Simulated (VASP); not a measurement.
# The crystal structure of VPO₅

VPO₅ in the monoclinic space group Cc, with a = 7.235 Å, b = 6.903 Å, c = 7.182 Å and β = 118.3°. The picture shows the structure after relaxing cell and atoms with PBEsol+U with D3(BJ) dispersion in VASP.

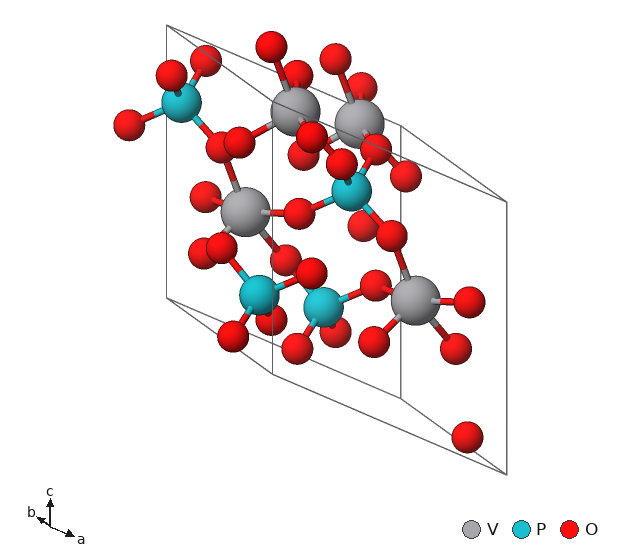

Thin lines mark the conventional cell. Atoms beyond the cell are drawn where they complete the neighbours of those inside.

**How many O atoms surround each V, and how are they arranged?** Five O, at the corners of a distorted square pyramid, one at 1.61 Å and four at 1.87–1.90 Å.

**By how many O atoms is P surrounded, and in which shape?** Four O, at the corners of a tetrahedron, 1.53–1.55 Å away.

Cost of the run (VASP, cell relaxation, PBEsol+U+D3(BJ), spin-polarised, VPO5, 14 atoms, k-mesh 6×6×4, cutoff 520 eV): 56 min of wall time on 8 MPI ranks of AMD EPYC 9R14 (Zen 4), shared host.
